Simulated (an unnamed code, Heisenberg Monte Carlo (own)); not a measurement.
# Two sublattices by hand: the ordering temperature of Ni3Pt

Given the couplings of Ni3Pt, at what temperature do the two kinds of site order in mean field, and which carries the larger order?

Calculated with the unnamed code; r²SCAN; plane-wave spin-polarised DFT, collinear, default PAW files, exchange couplings from one run's states.

In doubt: couplings from runs with rigid moments are approximate, which bears on exchange couplings and what follows from them.

## Step 1: Set-up

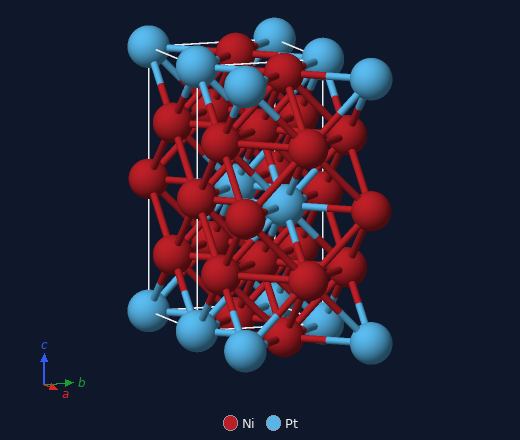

Start, viewed slightly off an axis; nickel red, platinum blue. 2×1×1 cells are drawn. This picture shows the conventional cell, with its axes. Some periodic images of atoms are drawn too.

## Step 2: The couplings

The input, input.yaml:

```yaml
crystal:
  lattice:
    - [-1.81486819, 1.81486819, 3.6033856]
    - [1.81486819, -1.81486819, 3.6033856]
    - [1.81486819, 1.81486819, -3.6033856]
  atoms:
    - { symbol: Ni, position: [0.75, 0.25, 0.5], spin: 0.9 }
    - { symbol: Ni, position: [0.25, 0.75, 0.5], spin: 0.9 }
    - { symbol: Ni, position: [0.5, 0.5, 0.0], spin: 0.8 }
    - { symbol: Pt, position: [0.0, 0.0, 0.0] }
magnetization:
  spin_polarized: true
kpoints:
  mp_grid: { grid: [14, 14, 14] }
  band_path:
    path:
      - [0.0, 0.0, 0.0]
      - [0.0, 0.0, 0.5]
      - [0.25, 0.25, 0.25]
      - [0.0, 0.5, 0.0]
      - [0.0, 0.0, 0.0]
      - [0.5, 0.5, -0.5]
      - [0.3134174403, 0.6865825597, -0.3134174403]
    npoints: 11
hamiltonian:
  xc: r2scan
scf:
  occupations: { method: fermi_dirac, width: 0.1 }
  lower_state_search: "off"
output:
  write_bands: true
  eigenstates:
    nscf_kmesh: { grid: [16, 16, 16] }
    top_band: c72
    exchange_couplings: { magnetic: [{ species: Ni }] }
checkpoint:
  read: ground.run
```

Launch:

```console
> dft run input.yaml --threads 2 --pin off --max-ram 5120MiB --backend cpu --events-out ev --progress --plain --runs-dir out
```

Numbers of over 12 decimals in the logs are rounded to 6 here.

Output:

```text
[...]
k-point 0 ↑: bands = [... 32 lower, 18.6936, 19.0440, 19.0440, 19.0453, 19.5153, 22.2151, 27.3656, 27.3656, ... 5 higher]
  k-point 1 ↑: bands = [... 32 lower, 18.6417, 18.7289, 18.9703, 19.0281, 19.3666, 22.6763, 26.8783, 26.8876, ... 5 higher]
  k-point 2 ↑: bands = [... 32 lower, 18.2102, 18.5556, 18.7672, 18.9736, 19.0850, 23.7227, 25.6810, 25.7610, ... 5 higher]
  k-point 243 ↓: bands = [... 32 lower, 19.7261, 20.0208, 20.2282, 20.6008, 20.6008, 20.9201, 21.8104, 21.8104, ... 5 higher]
[key lines of the parts left out:]
SCF converged after 2 iterations
Magnetization: 2.7784 μB (37.3892 up, 34.6108 down)
Free energy (F): -30073.088734 eV
Fermi energy:    19.898200 eV
```

Run time: 23 min. Hardware: 2 threads of Arm Neoverse V2, shared host; peak memory 2.7 GiB; 46 min of CPU time.

No rotation is typed; constrained moments failed or did not fit here, and the run fell back to rigid ones.

This run about the ferromagnetic state, at rigid moments, gave the couplings below, with E = −Σ J_ij e_i·e_j over ordered pairs of unit vectors. The magnetic atoms fall into two kinds: Ni(A) (Ni1 and Ni2) and Ni(B) (Ni3). For one atom of each kind the table lists the shells whose term z × |J| reaches 3 % of the larger total from either end (a cut chosen so that the result stays within 4 % of the full sum); s is +1 for parallel and −1 for opposed moments in this state.

| from | to | distance (Å) | z | s | J (meV) | z s J (meV) |
| --- | --- | --- | --- | --- | --- | --- |
| Ni(A) | Ni(A) | 2.57 | 4 | +1 | 6.62 | 26.5 |
| Ni(A) | Ni(A) | 4.42 | 8 | +1 | 1.25 | 10 |
| Ni(A) | Ni(A) | 5.11 | 4 | +1 | 0.693 | 2.77 |
| Ni(A) | Ni(A) | 6.78 | 16 | +1 | 0.208 | 3.33 |
| Ni(A) | Ni(B) | 2.56 | 4 | +1 | 5.92 | 23.7 |
| Ni(A) | Ni(B) | 4.44 | 8 | +1 | 1.32 | 10.6 |
| Ni(A) | Ni(B) | 6.79 | 8 | +1 | 0.248 | 1.98 |
| Ni(A) | Ni(B) | 7.67 | 4 | +1 | -0.502 | -2.01 |
| Ni(B) | Ni(A) | 2.56 | 8 | +1 | 5.92 | 47.4 |
| Ni(B) | Ni(A) | 4.44 | 16 | +1 | 1.32 | 21.1 |
| Ni(B) | Ni(A) | 6.79 | 16 | +1 | 0.248 | 3.97 |
| Ni(B) | Ni(A) | 7.67 | 8 | +1 | -0.502 | -4.02 |
| Ni(B) | Ni(B) | 4.42 | 8 | +1 | 0.664 | 5.31 |
| Ni(B) | Ni(B) | 6.78 | 16 | +1 | 0.232 | 3.71 |

## Step 3: The molecular fields

Let m_A and m_B be the thermal means along each atom's own direction. Each pair counts twice, so an atom of kind a feels h_a = 2 Σ_b M_ab m_b, with M_ab the sum of z s J from a to the atoms of kind b. For classical unit spins m_a ≈ h_a/(3 k_BT) near the transition, so order sets in where k_BT = (2/3) λ, with λ the largest eigenvalue of M.

| M (meV) | to Ni(A) | to Ni(B) |
| --- | --- | --- |
| from Ni(A) | 42.58 | 34.22 |
| from Ni(B) | 68.43 | 9.024 |

λ = (M_AA + M_BB)/2 + √[((M_AA − M_BB)/2)² + M_AB M_BA] = 25.80 + √[(16.78)² + 2341] = 77.0 meV, so T = 2 × 77.02 / (3 × 0.08617) = 596 K. The program, with all shells, gives 609 K.

## Step 4: Outcome

```yaml
largest_eigenvalue_of_m: 77.0 meV
mean_field_temperature_by_hand: 596 K
mean_field_temperature_of_the_program: 609 K
```

What this shows: The 2 × 2 matrix gives a mean-field temperature of 596 K, 2.2 % from the program's value. The eigenvector has m_B/m_A = 1.0: just below the transition both kinds order alike. With fluctuations the other estimates are 514 K by Tyablikov, 492 K by Monte Carlo (own code), smoothed heat-capacity peak and 540 K by its susceptibility peak.

Caveats: On simple test lattices, Monte Carlo cells of this size put the heat-capacity peak about 5 % under the transition. This exercise is set only for crystals whose listed pairs give the program's mean-field value within 4 %, so that agreement is no test of the method. Temperatures are for classical spins of fixed length. Couplings at rigid moments can miss size and sign. The cell is a computed entry of a database, at its computed volume; whether it is the phase that this substance takes at low temperature was not checked, so the results belong to this structure alone. The self-consistent state leaves out spin–orbit coupling, though moments sit on 4d or 5d atoms. The program's own search for lower states was off in the run that this rests on.

[Logs and program files are shortened in this print: banners, set-up blocks, solver, clock and traceback lines can be left out without a mark of their own.]

[Logs are printed without paths, hosts, clocks, repeated set-up lines and the standing remarks that a program may print on its own settings, such as how far it seeks lower states.]

[Hosts, paths, dates, database ids (printed as entryN), source tags and the programs' standing remarks are cut or masked in the printed files.]

[Where a cell is said to come from a database of computed structures, the database is the Materials Project.]
